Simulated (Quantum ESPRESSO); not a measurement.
# Electron–phonon coupling in Ca

Calcium (Ca), cubic, space group Fm3̄m (No. 225); a = 5.453 Å. Computed with PBEsol in Quantum ESPRESSO: phonons by linear response on 4 × 4 × 4 wavevectors, at the computed lattice constants.

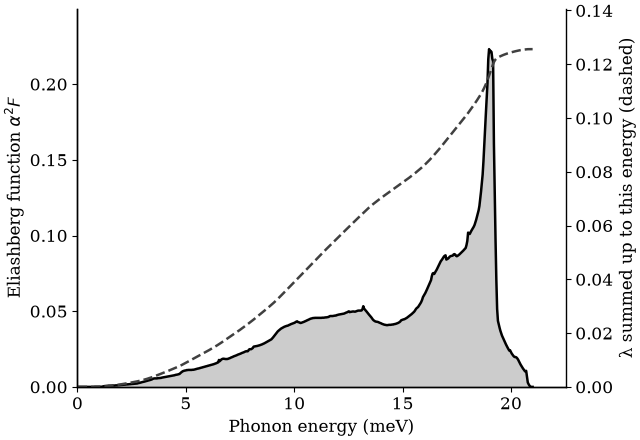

α²F counts the phonons at each energy, weighted by how strongly they scatter electrons at the Fermi level; λ is twice the integral of α²F(ω)/ω. The dashed line ends at λ = 0.13. Phonons under 12.9 meV supply half of it. The logarithmic mean of the phonon energies, weighted by the coupling, is 10.9 meV.

Measured cost of this study's runs, whether or not they are used above (PBEsol, Ca, 1 atom, k-mesh 12×12×12, cutoff 68 Ry, q-mesh 4×4×4), on shared hosts:

| program | run | hardware | wall time |
| --- | --- | --- | --- |
| Quantum ESPRESSO's ph.x | phonons by linear response | 4 MPI ranks of Intel Xeon at 2.70GHz | 54 min |
| Quantum ESPRESSO's matdyn.x | phonon density of states, Eliashberg function | 1 thread of Intel Xeon at 2.70GHz | 14 s |

Each time is that of one step. Some steps read the files of earlier runs, which need not all be listed here.

[This study's Quantum ESPRESSO runs used version 7.5.]
